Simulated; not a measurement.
# Au on the B site in BP: how the atoms around it move

Au on the B site in BP, a crystal with space group F4̄3m: charge state −2, in a supercell of 54 atoms. The atoms were relaxed with r²SCAN.

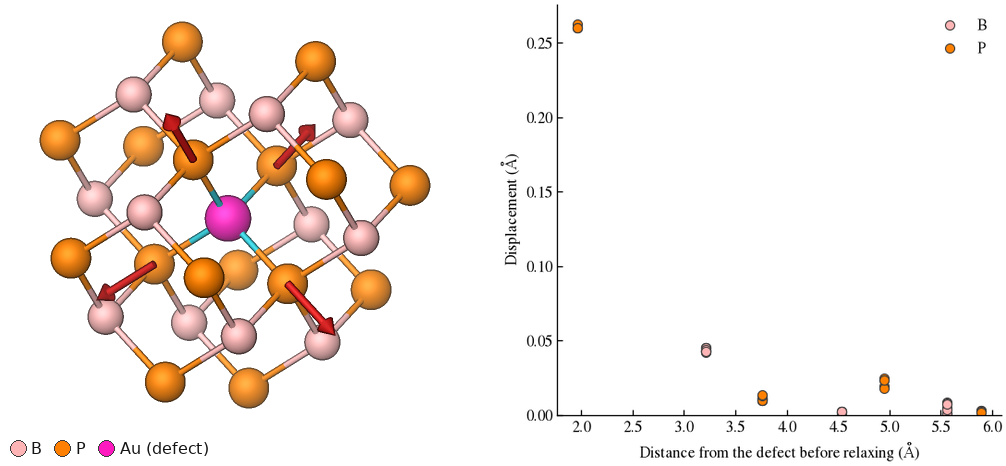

Left: the surroundings of the defect before relaxing, with arrows 6 times as long as the displacements. Right: how far each other atom moves.

The nearest neighbours of the Au atom are four P. Their distance from it grows from 1.96 to 2.23 Å on average. The largest displacement of another atom is 0.26 Å; beyond 4.8 Å, half the shortest distance between a defect and its periodic image, no atom moves by more than 0.03 Å.

Run time: 2.9 min on 4 threads of Intel Xeon Platinum 8375C at 2.90GHz (Ice Lake), shared host (relaxation of atoms, r2SCAN, B26P27Au, 54 atoms, charge -2, k-mesh 2×2×2, cutoff 500 eV).
